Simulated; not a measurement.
Run report: YbAl2, single-point calculation

System: YbAl2 (6 atoms in the cell).
Method: DFT, PBE, plane waves, PAW, Ueff = 6 eV on Yb f, no spin polarisation.

The structure derives from a Materials Project entry. Figures and captions count atoms from 1; the log counts them from 0 in places.

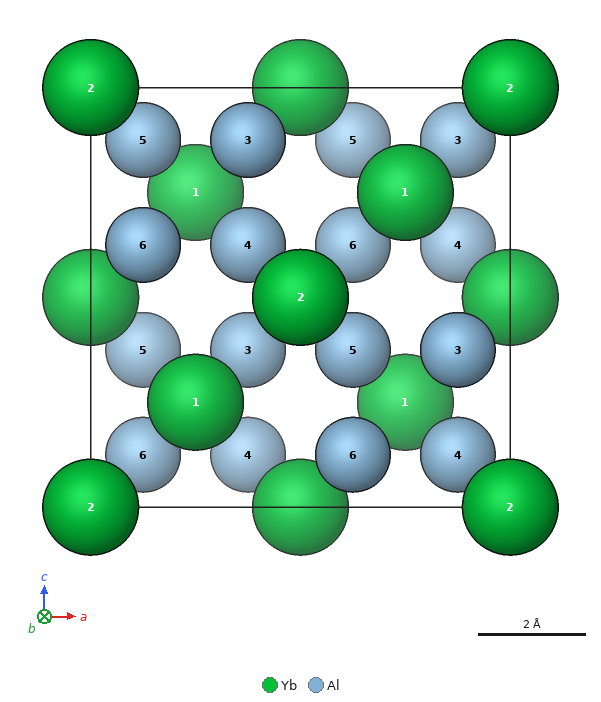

Figure 1. The structure as given in the input (spheres-only view of the cell 4 times as large as that of the calculation, set on its symmetry axes, along the b axis; atoms are numbered from 1 in the order of the input).

The input
```yaml
crystal:
  lattice:
    - [0.0, 3.9310134753, 3.9310134753]
    - [3.9310134753, 0.0, 3.9310134753]
    - [3.9310134753, 3.9310134753, 0.0]
  atoms:
    - { symbol: Yb, position: [0.25, 0.25, 0.25] }
    - { symbol: Yb, position: [0.0, 0.0, 0.0] }
    - { symbol: Al, position: [0.625, 0.125, 0.625] }
    - { symbol: Al, position: [0.625, 0.625, 0.125] }
    - { symbol: Al, position: [0.125, 0.625, 0.625] }
    - { symbol: Al, position: [0.625, 0.625, 0.625] }
basis:
  ecutwfc: 300
  ecutrho_ratio: 4
kpoints:
  mp_grid: { grid: [4, 4, 4] }
hamiltonian:
  xc: pbe
  hubbard: { sites: [{ species: Yb, l: f, u_eff: 6.0 }] }
scf:
  occupations: { method: gaussian, width: 0.05 }
output:
  forces: true
  stress: true
  eigenvalues: true
  populations: true
  hubbard: { sites: [{ species: Yb, l: f }] }
```

Command:
```bash
dft run input.yaml --threads 2 --pin off --max-ram 5120MiB --backend cpu --events-out ev --progress --plain --runs-dir out
```

Log
```
Warning: basis.ecutwfc = 300 eV is below the records' recommended 420 eV, and the density's cutoff is lower with it unless basis.ecutrho_ratio is high enough to keep the records' density cutoff: compare with a run at a higher cutoff
Warning: basis.ecutrho_ratio = 4 (ecutrho = 1200 eV) is below the records' recommended 1680 eV
Yb: projections on atomic orbitals take those of the free atom [Kr 4d10] 4f14 5s2 5p6 5d0 6s2, of charge +0.00 (hamiltonian.pseudopotentials.projection_atoms); the dataset's partial waves leave at most 1.5e-4 of an orbital's norm unspanned inside its sphere
Al: projections on atomic orbitals take those of the free atom [Ne] 3s2 3p1, of charge +0.00 (hamiltonian.pseudopotentials.projection_atoms); the dataset's partial waves leave at most 3.3e-8 of an orbital's norm unspanned inside its sphere
Engine: dft, aarch64-unknown-linux-gnu
Pseudopotentials: kind: paw
Pseudopotential: Yb, paw, valence charge 24, recommended cutoff 420 eV (normal), Yb.paw
Pseudopotential: Al, paw, valence charge 3, recommended cutoff 420 eV (normal), Al.paw
Functional definition: PBE
  parameter kappa = 0.804
  parameter beta = 0.06672455060314922
  exchange = pbe_x(kappa = kappa, mu = beta*pi^2/3)
  correlation = pbe_c(beta = beta)
Crystal: 6 atoms, lattice volume = 121.491 Å³
Basis set: ecut = 300 eV, 1459 PW (Γ), exchange–correlation on 64×64×64 points (8 copies of the dense FFT grid, shifted against one another)
Bands: 36, of which v1, the nominal top of the filled ones, is band 30 counted from 1 (29 counted from 0)
Symmetry: 48 space group operations
Space group: Fd-3m (ITA 227), of the structure as read, at distance tolerance 5.0e-5 Å
k-points: 8 of 64
Non-local potential: Yb, projectors of the file, l = 0: 3, l = 1: 2, l = 2: 2, l = 3: 3
Non-local potential: Al, projectors of the file, l = 0: 2, l = 1: 2, l = 2: 1
PAW form: soft (Blöchl's): semilocal exchange-correlation on the pseudo side does not see the compensation charge
PAW one-centre angular grid: Yb, 590 points (default); XC on 64 Gauss nodes
PAW one-centre angular grid: Al, 110 points (default); XC on 64 Gauss nodes
Initial density: superposition of atomic densities (chi_scale 0.1, normalization cell)
Initial wavefunctions: pseudopotential atomic-orbital guess
Functional: x = pbe(κ = 0.804, μ = 0.2195149727645171), c = pbe(β = 0.06672455060314922)
iter 1 solved again at ethr=1.41e-3 eV; its pass at ethr=3.10e-3 eV (dr2=8.47e-1 eV) is discarded
SCF iter   1: F=—  HF=-29741.430541 eV  |F-HF|=—  |Δ(HF+E_count)|=         —  Δρ=2.88e-2  dr2=8.45e-1  ethr=1.41e-3  ⟨swp⟩=1.0  Hψ=1496  notcnv=0
preconditioner: auto → Kerker (q_TF=auto, 2.426 Å⁻¹)  [metal: Δε(μ)=0.036 eV  Ē_g=8.984 eV  σ=0.050 eV  W_gap=0.37  n_scr=26 (ndim 8)  ℏωp=25.2 eV  f_vac=0.000  D(μ)=6.03/eV (n_scr^D=58)]
SCF iter   2: F=—  HF=-29741.491210 eV  |F-HF|=—  |Δ(HF+E_count)|=   6.07e-2  Δρ=1.54e-2  dr2=2.94e-1  ethr=1.41e-3  ⟨swp⟩=2.1  Hψ=467  notcnv=0
preconditioner: auto → Resta (q_TF=auto, 2.426 Å⁻¹)  ε∞=9.7  [insulator: Δε(μ)=0.095 eV  Ē_g=8.569 eV  σ=0.050 eV  W_gap=0.81  n_scr=26 (ndim 8)  ℏωp=25.2 eV  f_vac=0.000  D(μ)=3.33/eV (n_scr^D=14)  ε∞_Penn≈9.7]
SCF iter   3: F=—  HF=-29741.462482 eV  |F-HF|=—  |Δ(HF+E_count)|=   2.87e-2  Δρ=2.00e-2  dr2=4.06e-1  ethr=4.90e-4  ⟨swp⟩=2.2  Hψ=624  notcnv=0  defer=8
SCF iter   4: F=—  HF=-29741.358509 eV  |F-HF|=—  |Δ(HF+E_count)|=   1.04e-1  Δρ=3.86e-3  dr2=1.88e-2  ethr=4.90e-4  ⟨swp⟩=2.1  Hψ=525  notcnv=0  defer=8
SCF iter   5: F=—  HF=-29741.358797 eV  |F-HF|=—  |Δ(HF+E_count)|=   2.88e-4  Δρ=3.85e-3  dr2=1.63e-2  ethr=3.13e-5  ⟨swp⟩=2.0  Hψ=560  notcnv=0  defer=8
SCF iter   6: F=—  HF=-29741.355844 eV  |F-HF|=—  |Δ(HF+E_count)|=   2.95e-3  Δρ=9.53e-4  dr2=1.30e-3  ethr=2.72e-5  ⟨swp⟩=2.6  Hψ=547  notcnv=0  defer=8
SCF iter   7: F=—  HF=-29741.355577 eV  |F-HF|=—  |Δ(HF+E_count)|=   2.67e-4  Δρ=1.04e-4  dr2=2.24e-5  ethr=2.16e-6  ⟨swp⟩=2.5  Hψ=477  notcnv=0  defer=8
SCF iter   8: F=—  HF=-29741.355577 eV  |F-HF|=—  |Δ(HF+E_count)|=   4.39e-8  Δρ=1.73e-5  dr2=4.74e-7  ethr=3.73e-8  ⟨swp⟩=2.1  Hψ=516  notcnv=0  defer=8
SCF iter   9: F=-29741.355577 eV  HF=-29741.355577 eV  |F-HF|=2.38e-9  |Δ(HF+E_count)|=   2.81e-8  Δρ=3.58e-6  dr2=1.54e-8  ethr=1.67e-10  ⟨swp⟩=7.5  Hψ=1262  notcnv=0
SCF 1 converged in 9 iterations: F = -29741.355577 eV  dr2 = 1.54e-8
  greatest PAW one-centre occupation: 0.996 electrons in one spin orbital (limit 2), on the Yb atom at site 1 (counted from 0), in its partial waves of l = 0
SCF converged after 9 iterations
Free energy (F): -29741.355577 eV
Harris-Foulkes:  -29741.355577 eV  (|F-HF|=2.38e-9)
Internal energy: -29741.349339 eV  (E = F + TS)
E sigma→0 (E₀):  -29741.352458 eV
Entropy (-TS):   -0.006237 eV (-1.040 meV/atom)
Fermi energy:    10.146854 eV
--- Per-component energies (eV) ---
  E_band       = 43.254380
  E_kinetic    = 802.868832
  E_local      = -14210.407641  (includes V_loc(G=0)·N_el)
  E_nonlocal   = 1165.816862
  E_hartree    = 6352.053054
  E_xc         = -486.017674
  E_vxc        = -523.302163  (∫ρ·V_xc dr)
  E_hubbard    = 0.509310  (on-site DFT+U / exact-exchange correction)
  E_vhub       = -82.468810  (the Hubbard potential's part of the band-sum identity)
  E_paw        = -16594.789664  (= ΣΔE_a)
  E_vpaw       = 186.637153  (= ΣTr[D̂ρ^β])
  E_aug_tail   = -0.000001  (compensation charges beyond the density's cutoff)
  E_ewald      = -6771.382417
  E_smearing   = -0.006237  (= −TS)
  E_closure    = -0.000000  (closes the sum)
  Σ components = -29741.355577   (vs F -29741.355577, Δ=0.00e0)
--- Forces (eV/Å), atoms counted from 1 ---
  atom   1  Yb    -0.00000000     0.00000000     0.00000000
  atom   2  Yb    -0.00000000     0.00000000    -0.00000000
  atom   3  Al     0.00000000    -0.00000000    -0.00000000
  atom   4  Al     0.00000000     0.00000000     0.00000000
  atom   5  Al     0.00000000    -0.00000000     0.00000000
  atom   6  Al     0.00000000    -0.00000000    -0.00000000
  max |Σ_I F_I| component: 5.78e-18 eV/Å
--- Stress (GPa, compression-positive) ---
        2.570771      -0.000000      -0.000000
       -0.000000       2.570771       0.000000
       -0.000000       0.000000       2.570771
  P = ⅓ Tr σ = 2.5708 GPa (25.708 kbar)
--- Band table (eV; the first three rows and the last of 8) ---
  k-point 0: bands = ["-39.7948", "-39.7574", "-12.4305", "-12.4305", "-12.4305", "-12.2124", "-12.2124", "-12.2124", "1.1852", "6.6630", "7.6845", "7.6845", "7.6845", "8.2138", "8.2138", "8.2138", "8.4591", "8.5155", "8.5155", "8.5155", "8.6404", "8.6404", "8.6404", "8.6803", "8.6803", "8.6803", "8.6922", "8.8114", "8.8114", "8.8114", "8.9424", "8.9424", "10.8656", "13.6198", "13.6198", "13.6198"]
  k-point 1: bands = ["-39.7906", "-39.7611", "-12.4454", "-12.4454", "-12.4346", "-12.2148", "-12.1977", "-12.1977", "1.6503", "5.1199", "7.1378", "7.1378", "7.2005", "8.3856", "8.3856", "8.4939", "8.5126", "8.5126", "8.5198", "8.5324", "8.5493", "8.5493", "8.5975", "8.6299", "8.6299", "8.6389", "8.6616", "8.9222", "8.9222", "10.0295", "10.0295", "10.2189", "12.0778", "12.5666", "13.8145", "13.8145"]
  k-point 2: bands = ["-39.7852", "-39.7666", "-12.4587", "-12.4587", "-12.4405", "-12.2152", "-12.1846", "-12.1846", "2.5372", "3.6629", "6.8338", "6.8338", "6.9552", "8.3936", "8.3936", "8.5177", "8.5177", "8.5219", "8.5377", "8.5509", "8.5509", "8.5610", "8.6045", "8.6130", "8.6130", "8.6356", "8.6611", "9.1644", "9.1644", "10.6278", "11.0189", "11.0189", "12.5914", "12.9318", "12.9318", "14.5975"]
  k-point 7: bands = ["-39.7758", "-39.7758", "-12.4897", "-12.4897", "-12.3261", "-12.3261", "-12.1574", "-12.1574", "3.3371", "3.3371", "5.7525", "5.7525", "8.4329", "8.4329", "8.4563", "8.4563", "8.5044", "8.5044", "8.5205", "8.5205", "8.5596", "8.5596", "8.5958", "8.5958", "8.6239", "8.6239", "9.1860", "9.1860", "9.4199", "9.4199", "11.6134", "11.6134", "12.8094", "12.8094", "13.7425", "13.7425"]
Occupation matrices written to [file]
--- Löwdin populations: 6 sites ---
  site symbol       q [e]
     0     Yb     24.1317
     1     Yb     24.1317
     2     Al      2.9020
     3     Al      2.9020
     4     Al      2.9020
     5     Al      2.9020
  spilling = 0.002144 (of n_electrons = 60.000000)
--- Occupation matrices: 2 shells (run DFT+U table (all-electron-ortho-atomic); ε = 5.09e-4) ---
  Yb0 f_4F: site group Td (-43m)
  Yb0 f_4F -      Tr n = 6.9573  λ = 0.993 0.993 0.993 0.994 0.994 0.994 0.995  [3× z3 0.33 (T2 1.00) T2(1.00) | 4× z(x2-y2) 0.25 (T1 0.75) T1(0.75)]
  Yb1 f_4F: site group Td (-43m)
  Yb1 f_4F -      Tr n = 6.9573  λ = 0.993 0.993 0.993 0.994 0.994 0.994 0.995  [3× z3 0.33 (T2 1.00) T2(1.00) | 4× z(x2-y2) 0.25 (T1 0.75) T1(0.75)]
  Tr n, λ and their labels are of the run-group-symmetrised matrices; stabiliser: 96 of 96 elements of G0×{1,Θ} (closed), max defect 5.6e-15 at τ = 1.1e-4
```

Summary

| quantity | value |
| --- | --- |
| outcome | converged |
| space group (tolerance 0.01 Å) | Fd-3m (227) |
| electrons treated | 60 |
| free energy | −29741.3556 eV |
| Fermi energy | 10.147 eV |
| gap on the k-point mesh | none (metallic) |
| pressure | 2.57 GPa |
| largest force (length of the vector) | under 0.001 eV/Å |
| hardware | 2 threads of Arm Neoverse V1, 24 GiB of memory available, shared host |
| wall time | 2.1 s (CPU time 3.8 s) |
| peak memory | 0.35 GiB |

Remarks

Settings chosen away from the usual ones: volume x 0.960. These settings are looser than, or depart from, a standard set-up, so the numbers are not reference values for this system. Warnings of the run: the cutoff is below the recommended one. DFT+U on an f shell has many self-consistent states, and spin–orbit coupling is left out here.
